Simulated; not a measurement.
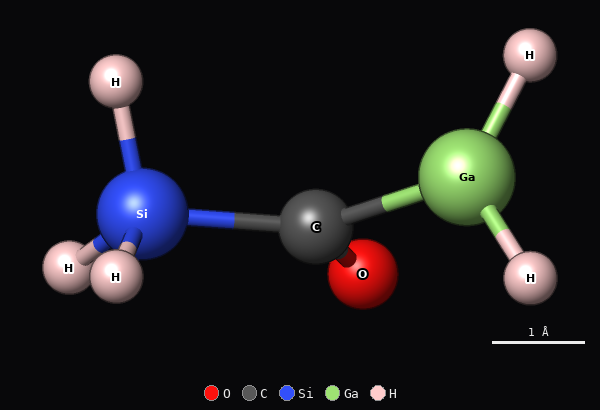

Fig. 1: The starting structure (ball-and-stick view, seen at a tilt). Sticks mark near contacts. Bond lengths as drawn: C–Ga 2.01 Å, C–O 1.22 Å, C–Si 1.92 Å, Ga–H 1.56 Å and H–Si 1.49 Å.

**Molecular dynamics of CH5GaOSi (part 1 of 2)**

CH5GaOSi, SMILES O=[C]([SiH3])[GaH2], computed with RKS BLYP/6-31G*.

The geometry comes from this level: PBE0-D4/def2-TZVP.

### The input
```yaml
crystal:
  periodic: [false, false, false]
  atoms:
    - {symbol: O, position_ang: [1.324617, -1.080765, 0.439284]}
    - {symbol: C, position_ang: [0.406857, -0.334435, 0.136548]}
    - {symbol: Si, position_ang: [0.621469, 1.276237, -0.888549]}
    - {symbol: Ga, position_ang: [-1.127043, -1.313098, 0.996923]}
    - {symbol: H, position_ang: [-0.253785, 1.125973, -2.081365]}
    - {symbol: H, position_ang: [0.086116, 2.377446, -0.044554]}
    - {symbol: H, position_ang: [2.027778, 1.540728, -1.285778]}
    - {symbol: H, position_ang: [-1.740866, -2.510606, 0.198291]}
    - {symbol: H, position_ang: [-1.345133, -1.081480, 2.529189]}
basis:
  gaussian: {orbitals: "6-31G*"}
hamiltonian: {xc: {name: BLYP}}
md: {timestep: 1 fs, n_steps: 50, ensemble: nve, temperature: 700, initial_velocities: maxwell_boltzmann, seed: 667}
```

Run as:
```bash
dft run in.yaml --threads 4 --pin off --events-out ev --progress --plain --max-ram 10444MiB
```

### What the program printed
```
Functional definition: BLYP
  name "BLYP"
  cite "Becke, Phys. Rev. A 38, 3098 (1988) doi:10.1103/PhysRevA.38.3098"
  cite "Lee, Yang & Parr, Phys. Rev. B 37, 785 (1988) doi:10.1103/PhysRevB.37.785"
  parameter beta = 0.0042
  parameter a = 0.04918
  parameter b = 0.132
  parameter c = 0.2533
  parameter d = 0.349
  exchange = b88_x(beta = beta)
  correlation = lyp_c(a = a, b = b, c = c, d = d)
1120 factors; their error is unknown
mean field evaluation 1: about -63406.8626 eV, gradient 5.4e1 eV
mean field evaluation 2: about -63349.6705 eV, gradient 1.5e2 eV
mean field evaluation 4: about -63412.1032 eV, gradient 1.2e1 eV
mean field evaluation 8: about -63412.4234 eV, gradient 1.8e-1 eV
mean field evaluation 16: about -63412.3618 eV, gradient 1.5e-4 eV
mean field -63412.36183941 eV, -2330.3613151558 hartree, gradient 5.0e-6 eV, S^2 0.000000; 0 other end points of the search recorded, 0 dependent functions left out
the calculation of the forces begins
reference -63412.36224020 eV, -2330.3613298844 hartree; 32, 32 occupied and 62, 62 virtual orbitals, 1120 factors
md step     0: t =     0.00 fs  T =   700.0 K  F+E_penalty+E_count = -63412.36183941 eV  E_kin = 0.633374 eV  conserved = -63411.72846542 eV  (30 SCF iters)
these checks for a lower state are left out or cut short: starts, cluster_reference, orbital_swaps, neighbouring_geometries, increment
1120 factors; their error is unknown
mean field -63412.34853376 eV, -2330.3608261819 hartree, gradient 1.2e-5 eV, S^2 0.000000; 0 other end points of the search recorded, 0 dependent functions left out
the calculation of the forces begins
reference -63412.34893469 eV, -2330.3608409162 hartree; 32, 32 occupied and 62, 62 virtual orbitals, 1120 factors
md step     1: t =     1.00 fs  T =   685.9 K  F+E_penalty+E_count = -63412.34853376 eV  E_kin = 0.620629 eV  conserved = -63411.72790453 eV  (31 SCF iters)
[... from here on the SCF iterations and repeated set-up lines of each step are left out, up to the last step ...]
md step     2: t =     2.00 fs  T =   622.4 K  F+E_penalty+E_count = -63412.28964324 eV  E_kin = 0.563157 eV  conserved = -63411.72648616 eV  (31 SCF iters)
md step     3: t =     3.00 fs  T =   531.4 K  F+E_penalty+E_count = -63412.20599756 eV  E_kin = 0.480846 eV  conserved = -63411.72515166 eV  (31 SCF iters)
md step     4: t =     4.00 fs  T =   435.5 K  F+E_penalty+E_count = -63412.11836698 eV  E_kin = 0.394036 eV  conserved = -63411.72433095 eV  (31 SCF iters)
md step     5: t =     5.00 fs  T =   349.6 K  F+E_penalty+E_count = -63412.04031354 eV  E_kin = 0.316363 eV  conserved = -63411.72395097 eV  (31 SCF iters)
md step     6: t =     6.00 fs  T =   281.3 K  F+E_penalty+E_count = -63411.97839689 eV  E_kin = 0.254549 eV  conserved = -63411.72384811 eV  (31 SCF iters)
md step     7: t =     7.00 fs  T =   232.6 K  F+E_penalty+E_count = -63411.93441505 eV  E_kin = 0.210461 eV  conserved = -63411.72395407 eV  (32 SCF iters)
md step     8: t =     8.00 fs  T =   201.9 K  F+E_penalty+E_count = -63411.90684564 eV  E_kin = 0.182673 eV  conserved = -63411.72417280 eV  (32 SCF iters)
md step     9: t =     9.00 fs  T =   186.3 K  F+E_penalty+E_count = -63411.89283798 eV  E_kin = 0.168597 eV  conserved = -63411.72424050 eV  (32 SCF iters)
md step    10: t =    10.00 fs  T =   186.2 K  F+E_penalty+E_count = -63411.89233119 eV  E_kin = 0.168458 eV  conserved = -63411.72387338 eV  (32 SCF iters)
md step    11: t =    11.00 fs  T =   208.3 K  F+E_penalty+E_count = -63411.91173225 eV  E_kin = 0.188488 eV  conserved = -63411.72324377 eV  (32 SCF iters)
md step    12: t =    12.00 fs  T =   262.3 K  F+E_penalty+E_count = -63411.96050879 eV  E_kin = 0.237316 eV  conserved = -63411.72319283 eV  (32 SCF iters)
md step    13: t =    13.00 fs  T =   347.4 K  F+E_penalty+E_count = -63412.03871364 eV  E_kin = 0.314291 eV  conserved = -63411.72442273 eV  (32 SCF iters)
md step    14: t =    14.00 fs  T =   443.3 K  F+E_penalty+E_count = -63412.12749137 eV  E_kin = 0.401116 eV  conserved = -63411.72637546 eV  (31 SCF iters)
md step    15: t =    15.00 fs  T =   519.3 K  F+E_penalty+E_count = -63412.19747484 eV  E_kin = 0.469844 eV  conserved = -63411.72763042 eV  (30 SCF iters)
md step    16: t =    16.00 fs  T =   554.5 K  F+E_penalty+E_count = -63412.22914871 eV  E_kin = 0.501686 eV  conserved = -63411.72746249 eV  (31 SCF iters)
md step    17: t =    17.00 fs  T =   549.7 K  F+E_penalty+E_count = -63412.22378457 eV  E_kin = 0.497393 eV  conserved = -63411.72639177 eV  (32 SCF iters)
md step    18: t =    18.00 fs  T =   521.0 K  F+E_penalty+E_count = -63412.19671863 eV  E_kin = 0.471385 eV  conserved = -63411.72533365 eV  (32 SCF iters)
md step    19: t =    19.00 fs  T =   485.6 K  F+E_penalty+E_count = -63412.16414407 eV  E_kin = 0.439394 eV  conserved = -63411.72474974 eV  (30 SCF iters)
md step    20: t =    20.00 fs  T =   454.2 K  F+E_penalty+E_count = -63412.13561185 eV  E_kin = 0.410985 eV  conserved = -63411.72462717 eV  (32 SCF iters)
md step    21: t =    21.00 fs  T =   429.4 K  F+E_penalty+E_count = -63412.11338059 eV  E_kin = 0.388524 eV  conserved = -63411.72485703 eV  (32 SCF iters)
md step    22: t =    22.00 fs  T =   407.3 K  F+E_penalty+E_count = -63412.09384914 eV  E_kin = 0.368489 eV  conserved = -63411.72536000 eV  (32 SCF iters)
md step    23: t =    23.00 fs  T =   379.3 K  F+E_penalty+E_count = -63412.06911479 eV  E_kin = 0.343159 eV  conserved = -63411.72595621 eV  (32 SCF iters)
md step    24: t =    24.00 fs  T =   336.0 K  F+E_penalty+E_count = -63412.03030067 eV  E_kin = 0.304063 eV  conserved = -63411.72623803 eV  (32 SCF iters)
md step    25: t =    25.00 fs  T =   274.6 K  F+E_penalty+E_count = -63411.97412966 eV  E_kin = 0.248437 eV  conserved = -63411.72569289 eV  (32 SCF iters)
md step    26: t =    26.00 fs  T =   205.8 K  F+E_penalty+E_count = -63411.91041514 eV  E_kin = 0.186216 eV  conserved = -63411.72419878 eV  (32 SCF iters)
md step    27: t =    27.00 fs  T =   155.0 K  F+E_penalty+E_count = -63411.86284545 eV  E_kin = 0.140244 eV  conserved = -63411.72260113 eV  (32 SCF iters)
md step    28: t =    28.00 fs  T =   147.4 K  F+E_penalty+E_count = -63411.85563157 eV  E_kin = 0.133332 eV  conserved = -63411.72229968 eV  (32 SCF iters)
md step    29: t =    29.00 fs  T =   187.7 K  F+E_penalty+E_count = -63411.89345699 eV  E_kin = 0.169865 eV  conserved = -63411.72359195 eV  (32 SCF iters)
md step    30: t =    30.00 fs  T =   257.0 K  F+E_penalty+E_count = -63411.95765122 eV  E_kin = 0.232525 eV  conserved = -63411.72512634 eV  (32 SCF iters)
md step    31: t =    31.00 fs  T =   331.0 K  F+E_penalty+E_count = -63412.02522321 eV  E_kin = 0.299534 eV  conserved = -63411.72568899 eV  (32 SCF iters)
md step    32: t =    32.00 fs  T =   398.7 K  F+E_penalty+E_count = -63412.08631856 eV  E_kin = 0.360722 eV  conserved = -63411.72559642 eV  (31 SCF iters)
md step    33: t =    33.00 fs  T =   458.7 K  F+E_penalty+E_count = -63412.14079877 eV  E_kin = 0.415038 eV  conserved = -63411.72576079 eV  (31 SCF iters)
md step    34: t =    34.00 fs  T =   508.0 K  F+E_penalty+E_count = -63412.18590557 eV  E_kin = 0.459631 eV  conserved = -63411.72627475 eV  (31 SCF iters)
md step    35: t =    35.00 fs  T =   539.3 K  F+E_penalty+E_count = -63412.21448566 eV  E_kin = 0.487950 eV  conserved = -63411.72653604 eV  (31 SCF iters)
md step    36: t =    36.00 fs  T =   549.0 K  F+E_penalty+E_count = -63412.22299693 eV  E_kin = 0.496785 eV  conserved = -63411.72621204 eV  (31 SCF iters)
md step    37: t =    37.00 fs  T =   542.3 K  F+E_penalty+E_count = -63412.21623995 eV  E_kin = 0.490662 eV  conserved = -63411.72557745 eV  (31 SCF iters)
md step    38: t =    38.00 fs  T =   528.6 K  F+E_penalty+E_count = -63412.20347200 eV  E_kin = 0.478302 eV  conserved = -63411.72516980 eV  (30 SCF iters)
md step    39: t =    39.00 fs  T =   514.2 K  F+E_penalty+E_count = -63412.19059126 eV  E_kin = 0.465284 eV  conserved = -63411.72530716 eV  (32 SCF iters)
md step    40: t =    40.00 fs  T =   497.1 K  F+E_penalty+E_count = -63412.17556165 eV  E_kin = 0.449753 eV  conserved = -63411.72580859 eV  (32 SCF iters)
md step    41: t =    41.00 fs  T =   469.7 K  F+E_penalty+E_count = -63412.15115328 eV  E_kin = 0.425021 eV  conserved = -63411.72613216 eV  (32 SCF iters)
md step    42: t =    42.00 fs  T =   427.5 K  F+E_penalty+E_count = -63412.11277310 eV  E_kin = 0.386853 eV  conserved = -63411.72592022 eV  (32 SCF iters)
md step    43: t =    43.00 fs  T =   373.7 K  F+E_penalty+E_count = -63412.06357440 eV  E_kin = 0.338173 eV  conserved = -63411.72540171 eV  (32 SCF iters)
md step    44: t =    44.00 fs  T =   316.4 K  F+E_penalty+E_count = -63412.01134342 eV  E_kin = 0.286303 eV  conserved = -63411.72504079 eV  (32 SCF iters)
md step    45: t =    45.00 fs  T =   262.5 K  F+E_penalty+E_count = -63411.96226094 eV  E_kin = 0.237478 eV  conserved = -63411.72478271 eV  (32 SCF iters)
md step    46: t =    46.00 fs  T =   217.9 K  F+E_penalty+E_count = -63411.92139904 eV  E_kin = 0.197189 eV  conserved = -63411.72421030 eV  (32 SCF iters)
md step    47: t =    47.00 fs  T =   192.6 K  F+E_penalty+E_count = -63411.89770640 eV  E_kin = 0.174225 eV  conserved = -63411.72348154 eV  (32 SCF iters)
md step    48: t =    48.00 fs  T =   196.8 K  F+E_penalty+E_count = -63411.90140824 eV  E_kin = 0.178091 eV  conserved = -63411.72331725 eV  (32 SCF iters)
md step    49: t =    49.00 fs  T =   232.5 K  F+E_penalty+E_count = -63411.93426855 eV  E_kin = 0.210332 eV  conserved = -63411.72393618 eV  (32 SCF iters)
these checks for a lower state are left out or cut short: starts, cluster_reference, orbital_swaps, neighbouring_geometries, increment
1120 factors; their error is unknown
mean field -63411.98664893 eV, -2330.3475271599 hartree, gradient 1.3e-5 eV, S^2 0.000000; 0 other end points of the search recorded, 0 dependent functions left out
the calculation of the forces begins
reference -63411.98705366 eV, -2330.3475420333 hartree; 32, 32 occupied and 62, 62 virtual orbitals, 1120 factors
1120 factors; their error is unknown
mean field evaluation 416: about -63411.6733 eV, gradient 1.3e1 eV
mean field -63411.98664893 eV, -2330.3475271599 hartree, gradient 1.4e-5 eV, S^2 0.000000; 1 other end points of the search recorded, 0 dependent functions left out
the calculation of the forces begins
reference -63411.98705366 eV, -2330.3475420333 hartree; 32, 32 occupied and 62, 62 virtual orbitals, 1120 factors
md step    50: t =    50.00 fs  T =   289.4 K  F+E_penalty+E_count = -63411.98664893 eV  E_kin = 0.261845 eV  conserved = -63411.72480355 eV  (30 SCF iters)
```

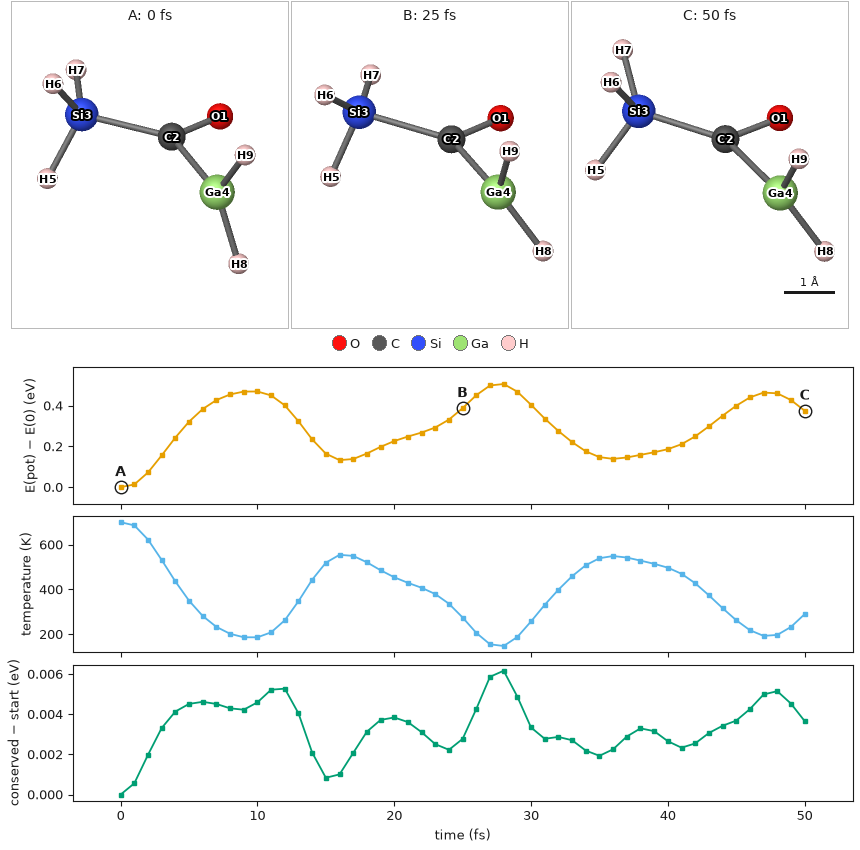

Fig. 2: Frames of the molecular dynamics (ball-and-stick, seen at a tilt) above the curves, on which the letters mark them. The trajectory kept here has 51 frames over 50 fs. The temperature starts at 700 K, ranges from 147 to 700 K and averages 349 K over the second half. The potential energy ends 0.375 eV above its first value. The conserved quantity stays within 0.0062 eV. After an unweighted best fit of the last frame on the first, the root-mean-square displacement is 0.27 Å, and H8 has moved furthest (0.45 Å).

```
Total energy: -63411.98705366 eV, -2330.3475420333 hartree
Atom 0 at     1.268348    -1.094433     0.432322 Å, force    -1.101501     1.425373    -0.794867 eV/Å
Atom 1 at     0.400680    -0.276462    -0.021800 Å, force     0.491221    -2.511645     1.852333 eV/Å
Atom 2 at     0.699892     1.344745    -0.930842 Å, force     0.953417     1.695691    -1.228254 eV/Å
Atom 3 at    -1.153005    -1.355149     1.039216 Å, force     0.381979     0.101258    -0.414107 eV/Å
Atom 4 at    -0.008824     1.360755    -2.297746 Å, force     0.247505    -0.176276     0.671410 eV/Å
Atom 5 at     0.150706     2.414624    -0.077138 Å, force    -0.680469     0.025068     0.330167 eV/Å
Atom 6 at     2.107948     2.014787    -1.073745 Å, force    -0.521807    -0.984668    -0.119424 eV/Å
Atom 7 at    -1.341940    -2.849930     0.458780 Å, force     0.016229     0.398643     0.060717 eV/Å
Atom 8 at    -1.556326    -0.962114     2.555925 Å, force     0.213428     0.026556    -0.357976 eV/Å
Dipole moment:    -0.190137     0.235670    -0.168219 e Å
```

### Trajectory as extended XYZ (Å, eV, eV/Å), 22 of the 51 frames kept, from step=0 to step=50
```
9
Properties=species:S:1:pos:R:3:forces:R:3 step=0 time_fs=0.0 energy=-63412.36184 temperature=700.0
O     1.3246   -1.0808    0.4393    1.3551  -1.1537   0.4782
C     0.4069   -0.3344    0.1365   -1.0130   0.9676  -0.4210
Si    0.6215    1.2762   -0.8885   -0.0253   0.1624  -0.0947
Ga   -1.1270   -1.3131    0.9969   -0.3515   0.0954   0.0028
H    -0.2538    1.1260   -2.0814   -0.0872   0.0001  -0.1591
H     0.0861    2.3774   -0.0446   -0.0456   0.1510   0.0876
H     2.0278    1.5407   -1.2858    0.1828   0.0533  -0.0635
H    -1.7409   -2.5106    0.1983   -0.0389  -0.2508  -0.0977
H    -1.3451   -1.0815    2.5292    0.0237  -0.0254   0.2676
9
Properties=species:S:1:pos:R:3:forces:R:3 step=2 time_fs=2.0 energy=-63412.28964 temperature=622.4
O     1.3225   -1.0882    0.4397    0.3069  -0.2113   0.0732
C     0.4020   -0.3159    0.1219   -0.2693  -0.3234   0.3566
Si    0.6166    1.2709   -0.8810    0.9225   0.5880  -1.3073
Ga   -1.1253   -1.3143    0.9969   -0.1137   0.3682  -0.0908
H    -0.2545    1.1082   -2.1240    0.2635   0.0715   0.3955
H     0.1885    2.4463   -0.1160   -0.4564   0.2885   0.4023
H     2.0723    1.6087   -1.2528   -0.5762  -0.3622   0.0221
H    -1.7391   -2.5203    0.2599   -0.1205  -0.4917  -0.3245
H    -1.3818   -1.0624    2.5052    0.0433   0.0725   0.4729
9
Properties=species:S:1:pos:R:3:forces:R:3 step=5 time_fs=5.0 energy=-63412.04031 temperature=349.6
O     1.3200   -1.0996    0.4404   -0.9320   0.9961  -0.4420
C     0.3936   -0.2914    0.1028    0.5902  -2.0435   1.3931
Si    0.6117    1.2648   -0.8733    1.4943   1.8960  -1.8379
Ga   -1.1229   -1.3157    0.9969   -0.0950   0.3550  -0.0718
H    -0.2356    1.0872   -2.1570    0.3986   0.1211   0.6980
H     0.3078    2.5651   -0.1956   -0.7006  -0.2841   0.3183
H     2.0955    1.6809   -1.2024   -0.8637  -0.7941  -0.0503
H    -1.7444   -2.5692    0.3290   -0.0106  -0.3616  -0.3223
H    -1.4331   -1.0282    2.5018    0.1188   0.1151   0.3150
```

Time and hardware: the run behind this (9 atoms in its input) needed 47 s (wall time) on 4 threads of Arm Neoverse V2. The host was shared, and the program was a development build.
